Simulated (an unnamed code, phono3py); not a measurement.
# NaCl (Fm-3m): lattice thermal conductivity

Wanted: κ(T), lifetimes and mean free paths for NaCl.

What experiment has found for this phase:
- thermal conductivity 7.1 W/m/K near room temperature (given in “Combining the AFLOW GIBBS and Elastic Libraries to efficiently and robustly screen thermo-mechanical properties of solids”, 2017, arXiv:1611.05714)
- thermal conductivity 7.1 W/m/K near room temperature (given in “Predicting the lattice thermal conductivity of solids by solving the Boltzmann transport equation: AFLOW - AAPL an automated, accurate and efficient framework”, 2017, arXiv:1611.05481)

Main program and level: unnamed code; DFT PBEsol, scalar-relativistic, plane waves, PAW.

The database entry behind the starting cell differs from later determinations by our own check (an axis about 0.4 % short against later determinations), so it need not match the best structure at ambient conditions.

### Step 1. The structure

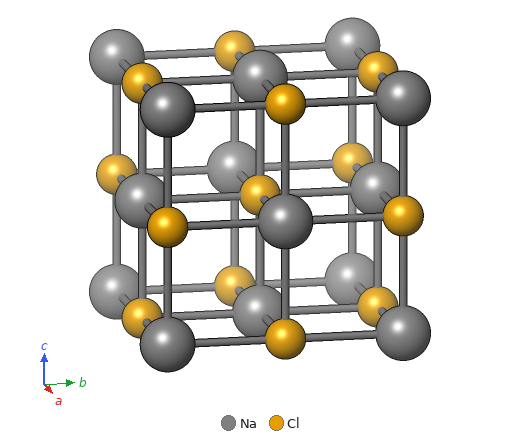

Start, viewed slightly off an axis; sodium grey, chlorine orange. This picture shows the conventional cell, with its axes. Some periodic images of atoms are drawn too.

As a file:

```cif
data_structure
_symmetry_space_group_name_H-M 'Fm-3m'
_symmetry_Int_Tables_number 225
_cell_length_a 5.6200
_cell_length_b 5.6200
_cell_length_c 5.6200
_cell_angle_alpha 90.000
_cell_angle_beta 90.000
_cell_angle_gamma 90.000
_cell_volume 177.50
loop_
_atom_site_label
_atom_site_type_symbol
_atom_site_symmetry_multiplicity
_atom_site_Wyckoff_symbol
_atom_site_fract_x
_atom_site_fract_y
_atom_site_fract_z
_atom_site_occupancy
Na1 Na 4 a 0.00000 0.00000 0.00000 1
Cl1 Cl 4 b 0.50000 0.00000 0.00000 1
```

### Step 2. Probe on a coarse mesh

A cheap single point shows whether the cell is a metal or an insulator and how far it is from rest; that sets the k-mesh and the occupations of what follows.

input.yaml

```yaml
crystal:
  lattice:
    - [0.0, 2.81, 2.81]
    - [2.81, 0.0, 2.81]
    - [2.81, 2.81, 0.0]
  atoms:
    - { symbol: Na, position: [0.0, 0.0, 0.0] }
    - { symbol: Cl, position: [0.5, 0.5, 0.5] }
kpoints:
  mp_grid: { grid: [6, 6, 6] }
hamiltonian:
  xc: pbesol
scf:
  occupations: { method: gaussian, width: 0.1 }
output:
  forces: true
  stress: true
  eigenvalues: true
```

Launch:

```console
> dft run input.yaml --threads 8 --pin off --max-ram 16384MiB --backend cpu --events-out ev --progress --plain --runs-dir out
```

Numbers of over 12 decimals in the logs are rounded to 6 here.

Log:

```text
Engine: dft, x86_64-unknown-linux-gnu
Pseudopotentials: kind: paw
Pseudopotential: Na, paw, valence charge 9, recommended cutoff 420 eV (normal), Na.paw
Pseudopotential: Cl, paw, valence charge 7, recommended cutoff 420 eV (normal), Cl.paw
Functional definition: PBEsol
  exchange = pbesol_x
  correlation = pbesol_c
Crystal: 2 atoms, lattice volume = 44.376 Å³
Basis set: ecut = 420 eV, 893 PW (Γ), exchange–correlation on 54×54×54 points (8 copies of the dense FFT grid, shifted against one another)
Bands: 12, of which v1, the nominal top of the filled ones, is band 8 counted from 1 (7 counted from 0)
Symmetry: 48 space group operations
Space group: Fm-3m (ITA 225), of the structure as read, at distance tolerance 3.5e-5 Å
k-points: 16 of 216
Non-local potential: Na, projectors of the file, l = 0: 3, l = 1: 2, l = 2: 1
Non-local potential: Cl, projectors of the file, l = 0: 2, l = 1: 2, l = 2: 2
PAW form: soft (Blöchl's): semilocal exchange-correlation on the pseudo side does not see the compensation charge
PAW frozen core: Na, regenerated for the run's functional, and the local potential with it (the file was generated under x = pbe(κ = 0.804, μ = 0.219515), c = pbe(β = 0.066725))
PAW frozen core: Cl, regenerated for the run's functional, and the local potential with it (the file was generated under x = pbe(κ = 0.804, μ = 0.219515), c = pbe(β = 0.066725))
PAW one-centre angular grid: Na, 110 points (default); XC on 64 Gauss nodes
PAW one-centre angular grid: Cl, 110 points (default); XC on 64 Gauss nodes
Initial density: superposition of atomic densities (neutral atoms: chi_scale 0, normalization atom), corrected by the library's trained network
Initial wavefunctions: pseudopotential atomic-orbital guess
Functional: x = pbesol(κ = 0.804, μ = 0.123457), c = pbesol(β = 0.046)
SCF iter   1: F=—  HF=-2540.289135 eV  |F-HF|=—  |Δ(HF+E_count)|=         —  Δρ=2.79e-3  dr2=3.74e-3  ethr=1.77e-3  ⟨swp⟩=5.1  Hψ=1100  notcnv=0
preconditioner: auto → none  [insulator: Δε(μ)=4.919 eV  Ē_g=20.728 eV  σ=0.100 eV  W_gap=1.00  n_scr=14 (ndim 8)  ℏωp=20.9 eV  f_vac=0.032  D(μ)=0.00/eV (n_scr^D=0)  ε∞_Penn≈2.0]
SCF iter   2: F=—  HF=-2540.286488 eV  |F-HF|=—  |Δ(HF+E_count)|=   2.65e-3  Δρ=1.26e-3  dr2=8.91e-4  ethr=2.34e-5  ⟨swp⟩=2.7  Hψ=425  notcnv=0
SCF iter   3: F=—  HF=-2540.286452 eV  |F-HF|=—  |Δ(HF+E_count)|=   3.58e-5  Δρ=8.73e-4  dr2=4.82e-4  ethr=5.57e-6  ⟨swp⟩=2.1  Hψ=264  notcnv=0
SCF iter   4: F=—  HF=-2540.286286 eV  |F-HF|=—  |Δ(HF+E_count)|=   1.66e-4  Δρ=2.12e-4  dr2=2.17e-5  ethr=3.01e-6  ⟨swp⟩=2.0  Hψ=240  notcnv=0
SCF iter   5: F=—  HF=-2540.286310 eV  |F-HF|=—  |Δ(HF+E_count)|=   2.38e-5  Δρ=5.13e-5  dr2=2.08e-6  ethr=1.36e-7  ⟨swp⟩=2.2  Hψ=268  notcnv=0
SCF iter   6: F=—  HF=-2540.286310 eV  |F-HF|=—  |Δ(HF+E_count)|=   4.46e-7  Δρ=1.85e-5  dr2=2.70e-7  ethr=1.30e-8  ⟨swp⟩=2.1  Hψ=230  notcnv=0
SCF iter   7: F=-2540.286310 eV  HF=-2540.286310 eV  |F-HF|=7.23e-9  |Δ(HF+E_count)|=   6.42e-8  Δρ=3.80e-6  dr2=1.14e-8  ethr=6.25e-10  ⟨swp⟩=4.0  Hψ=567  notcnv=0
SCF 1 converged in 7 iterations: F = -2540.286310 eV  dr2 = 1.14e-8
  greatest PAW one-centre occupation: 0.999 electrons in one spin orbital (limit 2), on the Na atom at site 0 (counted from 0), in its partial waves of l = 0
SCF converged after 7 iterations
Free energy (F): -2540.286310 eV
Harris-Foulkes:  -2540.286310 eV  (|F-HF|=7.23e-9)
Internal energy: -2540.286310 eV  (E = F + TS)
E sigma→0 (E₀):  -2540.286310 eV
Fermi energy:    3.617503 eV
--- Per-component energies (eV) ---
  E_band       = -232.669634
  E_kinetic    = 282.527192
  E_local      = -1524.122748  (includes V_loc(G=0)·N_el)
  E_nonlocal   = 144.804731
  E_hartree    = 536.134836
  E_xc         = -144.955813
  E_vxc        = -171.796135  (∫ρ·V_xc dr)
  E_paw        = -895.322554  (= ΣΔE_a)
  E_vpaw       = -36.353585  (= ΣTr[D̂ρ^β])
  E_aug_tail   = 0.000077  (compensation charges beyond the density's cutoff)
  E_ewald      = -939.485157
  E_core_change = 0.133126  (= ΣΔE_core)
  E_smearing   = -0.000000  (= −TS)
  E_closure    = -0.000000  (closes the sum)
  Σ components = -2540.286310   (vs F -2540.286310, Δ=0.00e0)
--- Forces (eV/Å), atoms counted from 1 ---
  atom   1  Na    -0.00000000     0.00000000    -0.00000000
  atom   2  Cl     0.00000000    -0.00000000    -0.00000000
  max |Σ_I F_I| component: 3.20e-30 eV/Å
--- Stress (GPa, compression-positive) ---
       -0.241875       0.000000       0.000000
        0.000000      -0.241875      -0.000000
        0.000000       0.000000      -0.241875
  P = ⅓ Tr σ = -0.2419 GPa (-2.419 kbar)
--- Band table (eV; the first three rows and the last of 16) ---
  k-point 0: bands = [... 4 lower, -11.5364, 1.1291, 1.1291, 1.1291, 6.1037, 12.0355, 12.0355, 12.0355]
  k-point 1: bands = [... 4 lower, -11.4519, 0.5003, 1.0570, 1.0570, 6.9328, 11.2530, 12.3214, 12.3214]
  k-point 2: bands = [... 4 lower, -11.2754, -0.4638, 0.9197, 0.9197, 8.0239, 11.0894, 12.1490, 12.1490]
  k-point 15: bands = [... 4 lower, -11.1201, -0.3680, 0.1792, 0.3861, 9.4344, 9.8170, 11.4824, 13.0726]
```

Elapsed: 0.52 s, on 8 threads of AMD EPYC 7R43, shared host; peak memory 0.32 GiB; 1.8 s of CPU time.

In the SCF lines HF is the Harris–Foulkes energy and dr2 the Hartree energy of the density residual, in eV; the loop may stop once dr2 is under the threshold and the program's other checks hold. Hψ counts applications of the Hamiltonian.

This step gave:

- pressure: -0.2419 GPa
- gap on the k-mesh: 4.975 eV
- volume per atom: 22.19 Å³

The start is under -0.24 GPa at this level and looks like an insulator or semiconductor on this mesh.

### Step 3. Finding the static equilibrium

Phonons are second derivatives about a minimum, so cell and atoms are relaxed first, inside the symmetry of the start.

input.yaml, the sections that differ from step 2:

```yaml
kpoints:
  mp_grid: { grid: [8, 8, 8] }
scf:
  occupations: { method: gaussian, width: 0.02 }
output:
  forces: true
  stress: true
  eigenvalues: true
  write_density: true
  write_potential: true
  elf: true
  volumetric_format: npy
relax:
  adjacent_minimum: "off"
  f_tol: 0.005
  max_steps: 80
  cell: { stress_tol: 0.05 }
# crystal, hamiltonian: as in step 2
```

Log:

```text
[...]
Crystal: 2 atoms, lattice volume = 44.376 Å³
Basis set: ecut = 420 eV, 893 PW (Γ), exchange–correlation on 54×54×54 points (8 copies of the dense FFT grid, shifted against one another)
Bands: 12, of which v1, the nominal top of the filled ones, is band 8 counted from 1 (7 counted from 0)
Symmetry: 48 space group operations
[...]
k-points: 29 of 512
[...]
SCF iter   1: F=—  HF=-2540.289201 eV  |F-HF|=—  |Δ(HF+E_count)|=         —  Δρ=2.83e-3  dr2=3.82e-3  ethr=1.77e-3  ⟨swp⟩=6.0  Hψ=2044  notcnv=0
[...]
SCF iter   6: F=-2540.286338 eV  HF=-2540.286338 eV  |F-HF|=5.03e-8  |Δ(HF+E_count)|=   2.94e-7  Δρ=1.09e-5  dr2=9.54e-8  ethr=6.25e-10  ⟨swp⟩=6.0  Hψ=1887  notcnv=0
SCF 1 converged in 6 iterations: F = -2540.286338 eV  dr2 = 9.54e-8
[...]
relax step   1: F+E_penalty+E_count = -2540.28633845 eV  Δ(F+E_penalty+E_count) = +0.000e0 eV  max|allowed force component| = 1.742e-30 eV/Å  Δτ_max = 0.0000 Å  P = -0.242 GPa  Ω = 44.376 Å³  (6 SCF iters, dr2 threshold 1.00e-7 eV, accepted)
Crystal: 2 atoms, lattice volume = 44.097 Å³
Basis set: ecut = 420 eV, 869 PW (Γ), exchange–correlation on 54×54×54 points (8 copies of the dense FFT grid, shifted against one another)
[...]
iter 1 solved again at ethr=2.84e-7 eV; its pass at ethr=3.10e-3 eV (dr2=4.54e-5 eV) is discarded
[...]
SCF iter   4: F=-2540.286628 eV  HF=-2540.286628 eV  |F-HF|=6.42e-9  |Δ(HF+E_count)|=   1.97e-7  Δρ=5.30e-6  dr2=1.82e-8  ethr=9.17e-10  ⟨swp⟩=8.1  Hψ=2251  notcnv=0
SCF 2 converged in 4 iterations: F = -2540.286628 eV  dr2 = 1.82e-8
relax step   2: F+E_penalty+E_count = -2540.28662772 eV  Δ(F+E_penalty+E_count) = -2.893e-4 eV  max|allowed force component| = 1.085e-29 eV/Å  Δτ_max = 0.0000 Å  P = -0.085 GPa  Ω = 44.097 Å³  energy of the carried Pulay correction = +3.818e-6 eV  (4 SCF iters, dr2 threshold 1.47e-7 eV, accepted)
Crystal: 2 atoms, lattice volume = 43.949 Å³
[...]
SCF iter   4: F=-2540.286668 eV  HF=-2540.286668 eV  |F-HF|=1.71e-9  |Δ(HF+E_count)|=   3.46e-8  Δρ=3.05e-6  dr2=6.08e-9  ethr=1.12e-10  ⟨swp⟩=5.3  Hψ=1926  notcnv=0
SCF 3 converged in 4 iterations: F = -2540.286668 eV  dr2 = 6.08e-9
relax step   3: F+E_penalty+E_count = -2540.28666821 eV  Δ(F+E_penalty+E_count) = -4.049e-5 eV  max|allowed force component| = 1.980e-30 eV/Å  Δτ_max = 0.0000 Å  P = +0.002 GPa  Ω = 43.949 Å³  energy of the carried Pulay correction = +5.860e-6 eV  (4 SCF iters, dr2 threshold 1.79e-8 eV, accepted)
[...]
SCF iter   1: F=—  HF=-2540.286630 eV  |F-HF|=—  |Δ(HF+E_count)|=         —  Δρ=6.05e-6  dr2=1.78e-8  ethr=4.32e-6  ⟨swp⟩=2.9  Hψ=2909  notcnv=0
eigensolver tolerance schedule: the retry pair's looser diagonalisation over-reported the residual by 38947.71 of it (diagonalisation noise at an unbounded share of the residual, at the tolerance the schedule requests for it); recorded, not acted on — ethr = c·dr2/N_el stays at c = 1.0e-1
[...]
SCF iter   2: F=—  HF=-2540.286662 eV  |F-HF|=—  |Δ(HF+E_count)|=   3.15e-5  Δρ=3.73e-6  dr2=5.53e-9  ethr=1.11e-10  ⟨swp⟩=2.6  Hψ=648  notcnv=0
[...]
SCF iter   6: F=-2540.286662 eV  HF=-2540.286662 eV  |F-HF|=2.73e-12  |Δ(HF+E_count)|=  6.37e-12  Δρ=7.08e-8  dr2=2.31e-12  ethr=1.00e-12  ⟨swp⟩=5.0  Hψ=1139  notcnv=0
SCF 4 converged in 6 iterations: F = -2540.286662 eV  dr2 = 2.31e-12
relax step   4: F+E_penalty+E_count = -2540.28666154 eV  Δ(F+E_penalty+E_count) = +6.669e-6 eV  max|allowed force component| = 1.894e-30 eV/Å  Δτ_max = 0.0000 Å  P = +0.002 GPa  Ω = 43.949 Å³  stress off target by 2.08e-3 GPa  SCF on the basis re-selected at this cell (its energy is not comparable with the rows above)  (6 SCF iters)
basis re-selected at this cell: Δ(F+E_penalty+E_count) = +6.669e-6 eV, ΔP = +0.000 GPa vs the last step (what re-selecting the basis moved, of the pressure what is left beyond the Pulay correction that the steps carried, after the strain that the cell walked since its last selection, with what the two solves' SCF thresholds leave and, on support functions, any second-order correction that the steps lacked; it is no m [...]
SCF converged after 6 iterations
Free energy (F): -2540.286662 eV
[...]
Internal energy: -2540.286662 eV  (E = F + TS)
E sigma→0 (E₀):  -2540.286662 eV
Fermi energy:    3.709126 eV
[...]
--- Stress (GPa, compression-positive) ---
        0.002085      -0.000000      -0.000000
       -0.000000       0.002085      -0.000000
       -0.000000      -0.000000       0.002085
  P = ⅓ Tr σ = 0.0021 GPa (0.021 kbar)
--- Band table (eV; the first three rows and the last of 29) ---
  k-point 0: bands = [... 4 lower, -11.4845, 1.2037, 1.2037, 1.2037, 6.2145, 12.1179, 12.1179, 12.1179]
  k-point 1: bands = [... 4 lower, -11.4339, 0.8111, 1.1602, 1.1602, 6.7265, 11.5803, 12.3141, 12.3141]
  k-point 2: bands = [... 4 lower, -11.3082, 0.0430, 1.0589, 1.0589, 7.7007, 11.0614, 12.4223, 12.4223]
  k-point 28: bands = [... 4 lower, -11.0520, -0.0551, -0.0551, 0.4078, 9.9994, 10.7474, 10.7474, 12.4770]
--- Relaxed structure (3 steps of the walk, 3 accepted, 1 SCFs on fresh bases) ---
  F+E_penalty+E_count = -2540.28666154 eV   max|allowed force component| = 1.894e-30 eV/Å   (the final SCF, on the basis selected at the relaxed cell)
  cell:  # Å, volume = 43.9488 Å³
    - [0, 2.800952, 2.800952]
    - [2.800952, 0, 2.800952]
    - [2.800952, 2.800952, 0]
  atoms:
    - { symbol: Na, position: [0, 0, 0] }
    - { symbol: Cl, position: [0.5, 0.5, 0.5] }
```

Wall time 2.1 s (8 threads); peak memory 0.37 GiB.

The steps of the relaxation:

```csv
step,energy less that of the first step (eV),largest force component (eV/Å),pressure (GPa),volume (Å³)
1,0.0000,0.0000,-0.24,44.38
2,-0.0003,0.0000,-0.08,44.10
3,-0.0003,0.0000,0.00,43.95
4*,-0.0003,0.0000,0.00,43.95
```

Relaxation steps marked * repeat the geometry before them on a plane-wave basis chosen anew for their cell, so energy and pressure can jump there.

The run keeps the 48 symmetry operations that it works with, so distortions that break them were not tested.

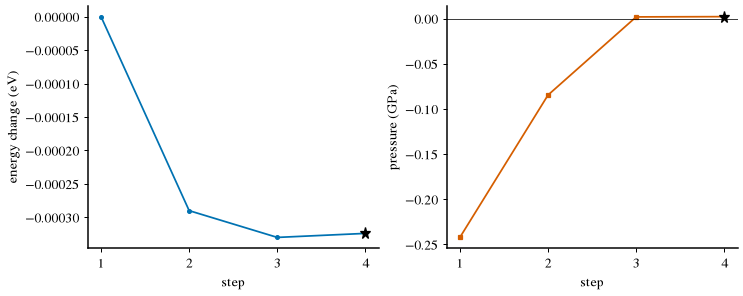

Energy and pressure along the relaxation. Stars mark steps on a basis chosen anew.

```csv
"conventional cell, symmetrised",before,after,change
a (Å),5.620,5.602,-0.3 %
b (Å),5.620,5.602,-0.3 %
c (Å),5.620,5.602,-0.3 %
volume (Å³/atom),22.19,21.97,-1.0 %
```

The relaxed structure:

```
Na Cl
1.0
     0.00000    2.80095    2.80095
     2.80095    0.00000    2.80095
     2.80095    2.80095    0.00000
Na Cl
1 1
Direct
  0.00000 0.00000 0.00000
  0.50000 0.50000 0.50000
```

Numbers from this step:

* pressure: 0.002085 GPa
* gap on the k-mesh: 5.011 eV
* volume per atom: 21.97 Å³

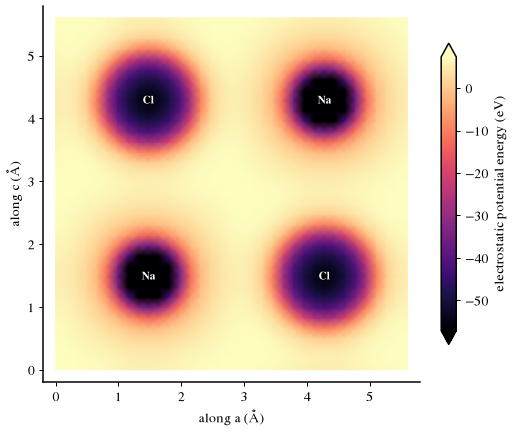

Electrostatic potential energy in the ac plane of the conventional cell at fractional y = 0.000, with atoms of Na and Cl within 0.2 Å of it. With pseudopotentials it is smooth inside the atoms' cores, unlike the true potential. The map starts off the cell's origin, so that atoms lie inside it.

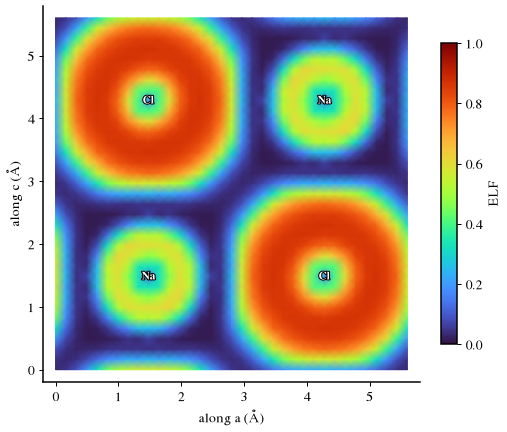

ELF in the ac plane of the conventional cell at fractional y = 0.000, with atoms of Na and Cl within 0.2 Å of it. It is the smooth field of the valence electrons, not physical close to the nuclei. The map starts off the cell's origin, so that atoms lie inside it.

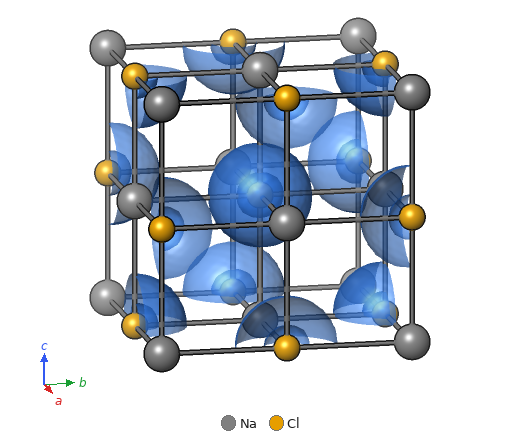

Surface of ELF = 0.79.

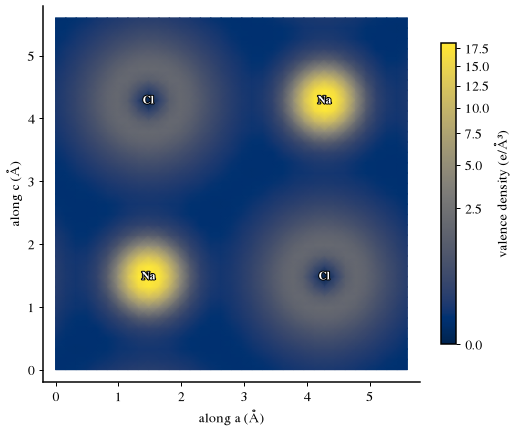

Valence density in the ac plane of the conventional cell at fractional y = 0.000, with atoms of Na and Cl within 0.2 Å of it. It is the smooth field of the valence electrons, not physical close to the nuclei. The map starts off the cell's origin, so that atoms lie inside it. The colour scale is stretched toward low values.

The cell shrank by 1.0 % in volume.

### Step 4. Tight relaxation

The thresholds are tightened for a last relaxation ahead of the phonons, and where mesh or smearing change with them the cell follows.

input.yaml

```yaml
crystal:
  lattice:
    - [0.0, 2.8009524236, 2.8009524236]
    - [2.8009524236, 0.0, 2.8009524236]
    - [2.8009524236, 2.8009524236, 0.0]
  atoms:
    - { symbol: Na, position: [0.0, 0.0, 0.0] }
    - { symbol: Cl, position: [0.5, 0.5, 0.5] }
kpoints:
  mp_grid: { grid: [9, 9, 9] }
hamiltonian:
  xc: pbesol
scf:
  occupations: { method: fixed }
output:
  forces: true
  stress: true
  eigenvalues: true
relax:
  adjacent_minimum: "off"
  f_tol: 0.001
  max_steps: 60
  cell: { stress_tol: 0.01 }
```

Log:

```text
[...]
Crystal: 2 atoms, lattice volume = 43.949 Å³
Basis set: ecut = 420 eV, 869 PW (Γ), exchange–correlation on 54×54×54 points (8 copies of the dense FFT grid, shifted against one another)
Bands: 12, of which v1, the nominal top of the filled ones, is band 8 counted from 1 (7 counted from 0)
Symmetry: 48 space group operations
[...]
k-points: 35 of 729
[...]
k-point 34: bands = [... 4 lower, -11.0581, -0.1981, 0.0653, 0.4815, 10.0065, 10.4720, 10.8164, 12.7895]
--- Relaxed structure (1 steps of the walk, 1 accepted, 1 SCFs on fresh bases) ---
[...]
cell:  # Å, volume = 43.9488 Å³
    - [0.0, 2.8009524236, 2.8009524236]
    - [2.8009524236, 0.0, 2.8009524236]
    - [2.8009524236, 2.8009524236, 0.0]
  atoms:
    - { symbol: Na, position: [0.0, 0.0, 0.0] }
    - { symbol: Cl, position: [0.5, 0.5, 0.5] }
[key lines of the parts left out:]
SCF converged after 7 iterations
Free energy (F): -2540.286663 eV
Fermi energy:    1.203670 eV
P = ⅓ Tr σ = 0.0021 GPa (0.021 kbar)
```

Run time: 1.3 s. Hardware: 8 threads; peak memory 0.35 GiB; 5.6 s of CPU time.

Little changed from the start: no atom moved by 0.005 Å and no cell edge by 0.1 %.

This step gave:

```
pressure : 0.002051 GPa
```

The residual pressure is 0.0021 GPa, small enough for phonons.

### Step 5. An input with a fault

This input was changed on purpose, to see how the program answers.

input.yaml, the sections that differ from step 4:

```yaml
kpoints:
  mp_grid: { grid: [6, 6, 6] }
scf:
  occupations: { method: fixed }
  max_iter: 60
output:
  eigenvalues: true
phonons:
  supercell: [2, 2, 2]
  dielectric: false
  third_order: { supercell: [2, 2, 2], pair_cutoff: 2.951 }
  lattice_thermal_conductivity:
    qmesh: [9, 9, 9]
    temperatures: [300]
    isotope_mass_variance:
      - { species: Cl, variance: 0.0005827 }
      - { species: Na, variance: 0.0 }
    delta_function: { method: gaussian }
# crystal, hamiltonian: as in step 4
# relax: removed
```

Log:

```text
Error: invalid value for `phonons.lattice_thermal_conductivity.delta_function.standard_deviation`: required by method: gaussian — the width has no default, since the result must be converged in it; set standard_deviation (e.g. 0.4 meV), or use method: tetrahedron, which has no width
```

Elapsed: 0.06 s, on 8 threads; peak memory 0.04 GiB.

The program refused the input before any cycle.

The program's message: “Error: invalid value for `phonons.lattice_thermal_conductivity.delta_function.standard_deviation`: required by method: gaussian — the width has no default, since the result must be converged in it; se …”

The fault put into the input: a Gaussian without its width.

(Part 1 of 3 ends here.)

[Logs are printed without paths, hosts, clocks, repeated set-up lines and the standing remarks that a program may print on its own settings, such as how far it seeks lower states.]

[Hosts, paths, dates, database ids (printed as entryN), source tags and the programs' standing remarks are cut or masked in the printed files.]

[A step with changed settings may run another functional than the one named; its input shows which.]
